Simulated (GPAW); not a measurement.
# Angle-resolved view of the (111) face of fcc Al (5-atom slab)

Aim: the bands that angle-resolved photoemission would see on the (111) face of fcc Al (5-atom slab), and the vacuum level.

Measurements to set the runs against:
- Work function, clean Al(111): 4.24 eV (quoted literature experimental value). Quoted in “Microstructure, Corrosion and Mechanical Properties of TiC Particles/Al-5Mg Composite Fillers for Tungsten Arc Welding of 5083 Aluminum Alloy”, 2019, pmc:6766326.

Main program and level: GPAW 26.7.0; DFT, PBEsol, PAW datasets of GPAW, plane waves, scalar-relativistic.

## (1) The structure

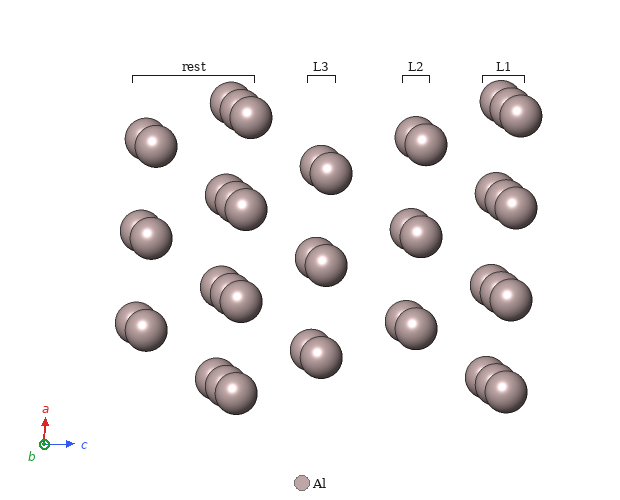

The starting structure, seen from the side, with the c axis across the page (aluminium light grey). 3×2×1 cells are drawn. Some periodic images of atoms are drawn too.

The cell holds 5 atoms: 5 Al. Cell: a = 2.864 Å, b = 2.864 Å, c = 23.353 Å, α = 90.0°, β = 90.0°, γ = 60.0°. It derives from Al. How the cell was made: stoichiometric; both faces alike; layers: 5. Regions: L1, 1 atom (1 Al); L2, 1 atom (1 Al); L3, 1 atom (1 Al); rest, 2 atoms (2 Al). Vacuum lies along c.

As a file:

```xyz
5
Lattice="2.8638 0.0000 0.0000 1.4319 2.4801 0.0000 0.0000 0.0000 23.3531" Properties=species:S:1:pos:R:3
Al    0.0000    0.0000   16.3531
Al    2.8638    1.6534   14.0148
Al    1.4319    0.8267   11.6765
Al    0.0000    0.0000    9.3383
Al    2.8638    1.6534    7.0000
```

## (2) Relaxation

Levels and vacuum steps follow bond lengths, so the atoms are relaxed first. 1 atoms are held to stand for the bulk.

run.py reads:

```python
import json
import numpy as np
from ase import Atoms
from ase.parallel import paropen
from gpaw import GPAW, PW, FermiDirac, Mixer, MixerDif, setup_paths
from ase.constraints import FixAtoms
from ase.optimize import BFGS

setup_paths.insert(0, '.')
atoms = Atoms(['Al', 'Al', 'Al', 'Al', 'Al'],
              cell=[[2.863782, 0.0, 0.0], [1.431891, 2.480108, 0.0], [0.0, 0.0, 23.353074]],
              scaled_positions=[[0.0, 0.0, 0.700254], [0.666667, 0.666667, 0.600127], [0.333333, 0.333333, 0.5], [0.0, 0.0, 0.399873], [0.666667, 0.666667, 0.299746]],
              pbc=(True, True, True))
params = dict(mode=PW(420),
              xc='PBEsol',
              kpts={'size': (12, 12, 1), 'gamma': True},
              occupations=FermiDirac(0.05),
              nbands=-8,
              maxiter=200,
              txt='gs.txt',
              mixer=Mixer(0.05, 8, 80))
atoms.set_constraint(FixAtoms([2]))
atoms.calc = calc = GPAW(**params)
opt = BFGS(atoms, trajectory='relax.traj', logfile='relax.log')
done = opt.run(fmax=0.03, steps=45)
atoms.get_potential_energy()
ef = calc.get_fermi_level()
nk, ns = len(calc.get_ibz_k_points()), calc.get_number_of_spins()
out = dict(free=atoms.get_potential_energy(force_consistent=True), ef=ef, nel=calc.get_number_of_electrons(), cell=atoms.cell[:], frac=atoms.get_scaled_positions(wrap=False),
           eig=[[calc.get_eigenvalues(k, s) for k in range(nk)] for s in range(ns)], forces=atoms.get_forces(apply_constraint=False), done=bool(done))
out['v'] = calc.get_electrostatic_potential().mean(axis=(0, 1))
with paropen('out.json', 'w') as f:
    json.dump(out, f, default=lambda a: a.tolist())
```

Command:

```sh
$ gpaw-setup -f PBEsol Al > setup.log
$ OMP_NUM_THREADS=1 mpirun -n 2 gpaw python run.py > run.log
```

Numbers of over 12 decimals in the logs are rounded to 6 here.

Output:

```text
__  _  _
 | _ |_)|_||  |
 |__||  | ||/\| - 26.7.0

units:  Angstrom and eV
cores:  2
OpenMP: True

Versions:

Paths:
        _gpaw.cpython-312-x86_64-linux-gnu.so

Git-hashes:

OMP_NUM_THREADS: 1

Environment variables:
  GPAW_CPUPY:          False
  GPAW_DEBUG:          False
  GPAW_MPI_BACKEND:    cgpaw
  GPAW_MPI_OPTIONS:    None
  GPAW_NO_C_EXTENSION: False
  GPAW_NO_GPU_MPI:     False
  GPAW_TRACE:          False
  GPAW_USE_GPUS:       False

Input parameters:
  mode=PW(ecut=420.0),
  kpts=MonkhorstPack(size=(12, 12, 1), gamma=True),
  maxiter=200,
  mixer=Pulay(name='pulay', nmaxold=8, beta=0.05, weight=80, sigma=0.015, g_ss=None),
  nbands=-8,
  occupations=Occupations(name='fermi-dirac', width=0.05, fixmagmom=False),
  xc=XC(name='PBEsol')

Diagonalizing LCAO Hamiltonian
Converting LCAO to pw mode

       Al

               Al

           Al

       Al

               Al

Atoms  # Å, Bohr magnetons
|   | symbol |        x |        y |         z |    initial magnetic moments |
|---|--------|----------|----------|-----------|-----------------------------|
| 0 |     Al | 0.000000 | 0.000000 | 16.353083 | ( 0.0000,  0.0000,  0.0000) |
| 1 |     Al | 2.863783 | 1.653406 | 14.014810 | ( 0.0000,  0.0000,  0.0000) |
| 2 |     Al | 1.431890 | 0.826702 | 11.676537 | ( 0.0000,  0.0000,  0.0000) |
| 3 |     Al | 0.000000 | 0.000000 |  9.338264 | ( 0.0000,  0.0000,  0.0000) |
| 4 |     Al | 2.863783 | 1.653406 |  6.999991 | ( 0.0000,  0.0000,  0.0000) |

Unit cell  # Å
| periodic |        x |        y |         z |   lengths |    angles |
|----------|----------|----------|-----------|-----------|-----------|
|      yes | 2.863782 | 0.000000 |  0.000000 |  2.863782 | 90.000000 |
|      yes | 1.431891 | 2.480108 |  0.000000 |  2.863782 | 90.000000 |
|      yes | 0.000000 | 0.000000 | 23.353074 | 23.353074 | 60.000000 |

Number of symmetries: 1
Symmetry operations  # r_c * U_cc + t_c -> r_c
|   | kind |            matrix            |
|---|------|------------------------------|
| 0 |  E   |  1, 0, 0,  0, 1, 0,  0, 0, 1 |

BZ-sampling:
  Number of BZ points: 144
  Number of IBZ points: 74

  Monkhorst-Pack size: [12, 12, 1]
  Monkhorst-Pack shift: [0.041667, 0.041667, 0.0]

K-points  # in reciprocal-cell coordinates
|     |                                coordinates |     weight |
|-----|--------------------------------------------|------------|
|   0 | ( -0.00000000,  -0.00000000,   0.00000000) | 0.00694444 |
|   1 | ( -0.00000000,   0.08333333,   0.00000000) | 0.01388889 |
|   2 | ( -0.00000000,   0.16666667,   0.00000000) | 0.01388889 |
|   3 | ( -0.00000000,   0.25000000,   0.00000000) | 0.01388889 |
|   4 | ( -0.00000000,   0.33333333,   0.00000000) | 0.01388889 |
|   5 | ( -0.00000000,   0.41666667,   0.00000000) | 0.01388889 |
|   6 | ( -0.00000000,   0.50000000,   0.00000000) | 0.00694444 |
|   7 | (  0.08333333,  -0.41666667,   0.00000000) | 0.01388889 |
|   8 | (  0.08333333,  -0.33333333,   0.00000000) | 0.01388889 |
|   9 | (  0.08333333,  -0.25000000,   0.00000000) | 0.01388889 |
| ... |                                            |            |
|  73 | (  0.50000000,   0.50000000,   0.00000000) | 0.00694444 |

Plane wave coefficients: 3271
Cutoff: 420.0 eV

Spin-components: 1 (collinear spins)
Bands:           15
Projectors:      25
Spin-degeneracy: 2
Datatype:        complex128

  Storage: CPU
  Wave functions: 58_092_960 bytes (29_046_480 per core)
  Projectors: 73_584_416 bytes (36_792_208 per core)

Parallelization:
  kpt:    2
  domain: 1
  band:   1

Density:
  Valence electrons: 15.0
  Components: 1
  Grid points: [ 14  14 112]
  Charge: 0.0  # |e|

Potential:
  Grid points: [ 14  14 112]

species:
  Al:
    name:    Aluminium
    Z:       13.0
    valence: 3
    core:    10
    charge:  0.0  # [|e|]
    compensation charges:
      type: gauss
      rc: 0.34  # [Å]
      lmax: 2
    cutoffs:
      filter: 1.91  # [Å]
      core: 2.36  # [Å]
    projectors
    | kind |    occ | energy [eV] | rcut [Å] |
    |------|--------|-------------|----------|
    |   3s |  2.000 |      -7.715 |    1.085 |
    |   3p |  1.000 |      -2.689 |    1.085 |
    |    s |        |      19.497 |    1.085 |
    |    p |        |      24.522 |    1.085 |
    |    d |        |       0.000 |    1.085 |

    Using partial waves for Al as LCAO basis

Reference energy: -32950.638634  # eV

eigensolver:
  PPCG
  Converge bands: occupied
  niter=2

density mixing:
  Pulay-Mixer
  Linear mixing parameters: 0.05
  Old densities: 8
  Fourier metric: weight=80, sigma=0.015

occupation numbers:
  Fermi-Dirac:
    width: 0.0500  # eV

poisson solver:
  ecut: 3360.0  # eV

xc functional:
  name: PBEsol with 2 nearest neighbor stencil

Initialization done in: 2.597 s

convergence criteria:
- Maximum [total energy] change in last 3 cyles: 0.0005 eV / valence electron
- Maximum integral of absolute [dens]ity change: 0.0001 electrons / valence electron
- Maximum integral of absolute [eigenst]ate change: 4e-08 eV^2 / valence electron
maximum number of iterations: 200

SCF iterations
|iter     |     time |      energy | eigst |  dens |
|---------|----------|-------------|-------|-------|
|iter:   1|          |  -19.780178 | -0.14 |       |
|iter:   2|          |  -19.665271 | -1.56 | -0.89 |
|iter:   3|          |  -19.634024 | -2.88 | -0.95 |
|iter:   4|          |  -19.583672 | -2.73 | -0.99 |
|iter:   5|          |  -19.575906 | -3.18 | -1.16 |
|iter:   6|          |  -19.572728 | -3.32 | -1.47 |
|iter:   7|          |  -19.571959c| -4.40 | -1.87 |
|iter:   8|          |  -19.569600c| -3.87 | -1.96 |
|iter:   9|          |  -19.568136c| -4.75 | -2.31 |
|iter:  10|          |  -19.568104c| -5.19 | -2.71 |
|iter:  11|          |  -19.568118c| -5.78 | -2.99 |
|iter:  12|          |  -19.568109c| -6.77 | -3.34 |
|iter:  13|          |  -19.568129c| -6.54 | -3.39 |
|iter:  14|          |  -19.568129c| -7.68c| -4.28c|

Converged in 14 steps
SCF loop duration: 26.450 s (1.889 s/step)
Energy contributions relative to reference atoms: (reference = -32950.638634)

Energy contributions:
  Kinetic:          15.265217
  Coulomb:          -7.512824
  Zero:             -0.026148
  External:          0.000000
  Xc:              -27.285341
  Entropy:          -0.018066
  Spinorbit:         0.000000
  ----------------------------
  Free energy:     -19.577162
  Extrapolated:    -19.568129

dipole moment: (-12.672544, -7.316497, -0.000038)  # |e|*Ang

Fermi level: 1.487
Eigenvalues  # (at kpt = [-0.000, -0.000, 0.000])
| band index |      eig [eV] | occ [0-2] |
|------------|---------------|-----------|
[...]
|iter:   5|          |  -19.569408c| -6.43 | -3.14 |
|iter:   6|          |  -19.569425c| -6.62 | -3.27 |
|iter:   7|          |  -19.569430c| -7.61c| -3.69 |
|iter:   8|          |  -19.569427c| -7.92c| -3.78 |
|iter:   9|          |  -19.569427c| -8.04c| -4.20c|

Converged in 9 steps
SCF loop duration: 16.105 s (1.789 s/step)
Energy contributions relative to reference atoms: (reference = -32950.638634)

Energy contributions:
  Kinetic:          15.203791
  Coulomb:          -7.462588
  Zero:             -0.027722
  External:          0.000000
  Xc:              -27.273915
  Entropy:          -0.017985
  Spinorbit:         0.000000
  ----------------------------
  Free energy:     -19.578420
  Extrapolated:    -19.569427

dipole moment: (-12.669028, -7.314467, 0.000023)  # |e|*Ang

Fermi level: 1.489
Eigenvalues  # (at kpt = [-0.000, -0.000, 0.000])
| band index |      eig [eV] | occ [0-2] |
|------------|---------------|-----------|
[...]
No gap
No difference between direct/indirect transitions

Forces  # eV/Ang
|        x |        y |        z |
|----------|----------|----------|
|  0.00000 |  0.00000 | -0.03540 |  # Al   0
| -0.00000 | -0.00000 | -0.00264 |  # Al   1
|  0.00000 |  0.00000 | -0.00008 |  # Al   2
| -0.00000 | -0.00000 |  0.00264 |  # Al   3
| -0.00000 | -0.00000 |  0.03548 |  # Al   4

Force computation time: 0.312  # s

       Al

               Al

           Al

       Al

               Al

Atoms  # Å, Bohr magnetons
|   | symbol |        x |        y |         z |    initial magnetic moments |
|---|--------|----------|----------|-----------|-----------------------------|
| 0 |     Al | 0.000000 | 0.000000 | 16.354589 | ( 0.0000,  0.0000,  0.0000) |
| 1 |     Al | 2.863783 | 1.653406 | 13.999678 | ( 0.0000,  0.0000,  0.0000) |
| 2 |     Al | 1.431890 | 0.826702 | 11.676537 | ( 0.0000,  0.0000,  0.0000) |
| 3 |     Al | 0.000000 | 0.000000 |  9.353383 | ( 0.0000,  0.0000,  0.0000) |
| 4 |     Al | 2.863783 | 1.653406 |  6.998435 | ( 0.0000,  0.0000,  0.0000) |

Unit cell  # Å
| periodic |        x |        y |         z |   lengths |    angles |
|----------|----------|----------|-----------|-----------|-----------|
|      yes | 2.863782 | 0.000000 |  0.000000 |  2.863782 | 90.000000 |
|      yes | 1.431891 | 2.480108 |  0.000000 |  2.863782 | 90.000000 |
|      yes | 0.000000 | 0.000000 | 23.353074 | 23.353074 | 60.000000 |

Initialization done in: 0.450 s

convergence criteria:
- Maximum [total energy] change in last 3 cyles: 0.0005 eV / valence electron
- Maximum integral of absolute [dens]ity change: 0.0001 electrons / valence electron
- Maximum integral of absolute [eigenst]ate change: 4e-08 eV^2 / valence electron
maximum number of iterations: 200

SCF iterations
|iter     |     time |      energy | eigst |  dens |
|---------|----------|-------------|-------|-------|
|iter:   1|          |  -19.569467c| -6.46 |       |
|iter:   2|          |  -19.569469c| -7.72c| -3.50 |
|iter:   3|          |  -19.569466c| -7.64c| -3.64 |
|iter:   4|          |  -19.569460c| -7.45c| -3.77 |
|iter:   5|          |  -19.569458c| -8.14c| -4.26c|

Converged in 5 steps
SCF loop duration: 8.175 s (1.635 s/step)
Energy contributions relative to reference atoms: (reference = -32950.638634)

Energy contributions:
  Kinetic:          15.227267
  Coulomb:          -7.480040
  Zero:             -0.027730
  External:          0.000000
  Xc:              -27.279960
  Entropy:          -0.017991
  Spinorbit:         0.000000
  ----------------------------
  Free energy:     -19.578454
  Extrapolated:    -19.569458

dipole moment: (-12.669641, -7.314821, -0.002636)  # |e|*Ang

Fermi level: 1.490
Eigenvalues  # (at kpt = [-0.000, -0.000, 0.000])
| band index |      eig [eV] | occ [0-2] |
|------------|---------------|-----------|
[...]
No gap
No difference between direct/indirect transitions

Forces  # eV/Ang
|        x |        y |        z |
|----------|----------|----------|
|  0.00000 |  0.00000 | -0.03304 |  # Al   0
| -0.00000 | -0.00000 | -0.00491 |  # Al   1
|  0.00000 |  0.00000 | -0.00003 |  # Al   2
| -0.00000 | -0.00000 |  0.00480 |  # Al   3
| -0.00000 | -0.00000 |  0.03316 |  # Al   4

Force computation time: 0.315  # s

       Al

               Al

           Al

       Al

               Al

Atoms  # Å, Bohr magnetons
|   | symbol |         x |         y |         z |    initial magnetic moments |
|---|--------|-----------|-----------|-----------|-----------------------------|
| 0 |     Al |  0.000000 |  0.000000 | 16.343853 | ( 0.0000,  0.0000,  0.0000) |
| 1 |     Al |  2.863782 |  1.653406 | 13.995594 | ( 0.0000,  0.0000,  0.0000) |
| 2 |     Al |  1.431890 |  0.826702 | 11.676537 | ( 0.0000,  0.0000,  0.0000) |
| 3 |     Al | -0.000000 | -0.000000 |  9.357443 | ( 0.0000,  0.0000,  0.0000) |
| 4 |     Al |  2.863783 |  1.653406 |  7.009240 | ( 0.0000,  0.0000,  0.0000) |

Unit cell  # Å
| periodic |        x |        y |         z |   lengths |    angles |
|----------|----------|----------|-----------|-----------|-----------|
|      yes | 2.863782 | 0.000000 |  0.000000 |  2.863782 | 90.000000 |
|      yes | 1.431891 | 2.480108 |  0.000000 |  2.863782 | 90.000000 |
|      yes | 0.000000 | 0.000000 | 23.353074 | 23.353074 | 60.000000 |

Initialization done in: 0.441 s

convergence criteria:
- Maximum [total energy] change in last 3 cyles: 0.0005 eV / valence electron
- Maximum integral of absolute [dens]ity change: 0.0001 electrons / valence electron
- Maximum integral of absolute [eigenst]ate change: 4e-08 eV^2 / valence electron
maximum number of iterations: 200

SCF iterations
|iter     |     time |      energy | eigst |  dens |
|---------|----------|-------------|-------|-------|
|iter:   1|          |  -19.579525 | -3.75 |       |
|iter:   2|          |  -19.571296 | -4.52 | -1.92 |
|iter:   3|          |  -19.570887 | -5.70 | -2.44 |
|iter:   4|          |  -19.570219c| -4.99 | -2.54 |
|iter:   5|          |  -19.570146c| -6.30 | -2.98 |
|iter:   6|          |  -19.569937c| -5.78 | -3.07 |
|iter:   7|          |  -19.569937c| -6.75 | -3.31 |
|iter:   8|          |  -19.569930c| -6.75 | -3.42 |
|iter:   9|          |  -19.569931c| -7.84c| -3.79 |
|iter:  10|          |  -19.569933c| -7.56c| -4.11c|

Converged in 10 steps
SCF loop duration: 18.314 s (1.831 s/step)
Energy contributions relative to reference atoms: (reference = -32950.638634)

Energy contributions:
  Kinetic:          15.558678
  Coulomb:          -7.731324
  Zero:             -0.027965
  External:          0.000000
  Xc:              -27.360167
  Entropy:          -0.018313
  Spinorbit:         0.000000
  ----------------------------
  Free energy:     -19.579089
  Extrapolated:    -19.569933

dipole moment: (2.095432, 1.209798, -0.000557)  # |e|*Ang

Fermi level: 1.487
Eigenvalues  # (at kpt = [-0.000, -0.000, 0.000])
| band index |      eig [eV] | occ [0-2] |
|------------|---------------|-----------|
[...]
|          7 |         2.715 |     0.000 |
|          8 |         4.584 |     0.000 |
|          9 |         5.734 |     0.000 |
|         10 |         5.870 |     0.000 |
|         11 |         7.876 |     0.000 |
|         12 |         8.006 |     0.000 |
|         13 |        10.831 |     0.000 |
|         14 |        10.921 |     0.000 |

No gap
No difference between direct/indirect transitions

Forces  # eV/Ang
|        x |        y |        z |
|----------|----------|----------|
| -0.00000 | -0.00000 | -0.01809 |  # Al   0
| -0.00000 | -0.00000 | -0.01646 |  # Al   1
|  0.00000 |  0.00000 | -0.00051 |  # Al   2
| -0.00000 | -0.00000 |  0.01694 |  # Al   3
| -0.00000 | -0.00000 |  0.01862 |  # Al   4

Force computation time: 0.319  # s

timing:  # [seconds]
  Total:  84.936  # ━━━━━━━━━━━━━━━━━━━━━━━━━━━━━━━━━━━━━━━━━━━━━━━━━━━━━━━━━
  Init:    2.085  # ━╸
  SCF:    78.727  # ━━━━━━━━━━━━━━━━━━━━━━━━━━━━━━━━━━━━━━━━━━━━━━━━━━━━━
  Forces:  1.509  # ━
  Move:    1.864  # ━╸

Max RSS: 240.555  # MiB
```

Elapsed: 87 s, on 2 MPI ranks of Intel Xeon at 2.80GHz (Skylake/Cascade Lake), shared host.

Relaxation path:

| step | energy less that of the first step (eV) | largest force (eV/Å) |
| --- | --- | --- |
| 1 | 0.0000 | 0.0826 |
| 2 | -0.0002 | 0.0765 |
| 3 | -0.0013 | 0.0355 |
| 4 | -0.0013 | 0.0332 |
| 5 | -0.0018 | 0.0186 |

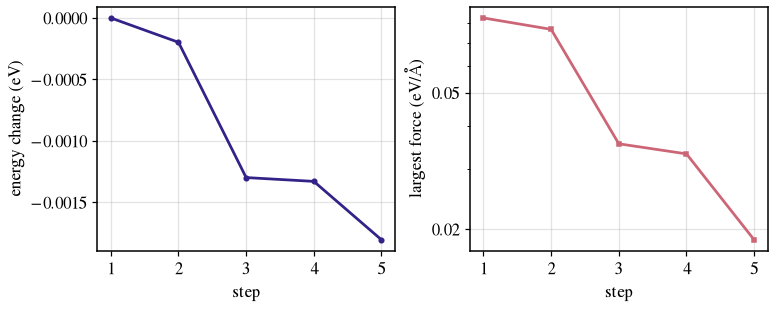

Energy and largest force along the relaxation.

The atoms that moved most (Å):

| atom | dx | dy | dz | length |
| --- | --- | --- | --- | --- |
| Al2 | 0.000 | 0.000 | -0.019 | 0.019 |
| Al4 | 0.000 | 0.000 | 0.019 | 0.019 |
| Al5 | 0.000 | 0.000 | 0.009 | 0.009 |
| Al1 | 0.000 | 0.000 | -0.009 | 0.009 |

Final coordinates:

```
Al
1.0
     2.86378    0.00000    0.00000
     1.43189    2.48011    0.00000
     0.00000    0.00000   23.35307
Al
5
Direct
  0.00000 0.00000 0.69986
  0.66667 0.66667 0.59930
  0.33333 0.33333 0.50000
  0.00000 0.00000 0.40069
  0.66667 0.66667 0.30014
```

This step gave:

* free energy: -19.58 eV
* Fermi energy: 1.487 eV
* work function, upper face: 4.201 eV
* work function, lower face: 4.201 eV

The relaxation ends 0.4 meV an atom lower, with a reported largest force of 0.019 eV/Å.

(Part 1 of 2 ends here.)

[Logs are printed without paths, hosts, clocks, repeated set-up lines and the standing remarks that a program may print on its own settings, such as how far it seeks lower states.]

[Hosts, paths, dates, database ids (printed as entryN), source tags and the programs' standing remarks are cut or masked in the printed files.]

[Maps of the electrostatic potential energy from the unnamed code leave out the sawtooth potential of an applied field or a dipole correction, so their vacuum need not be flat; work functions include it.]
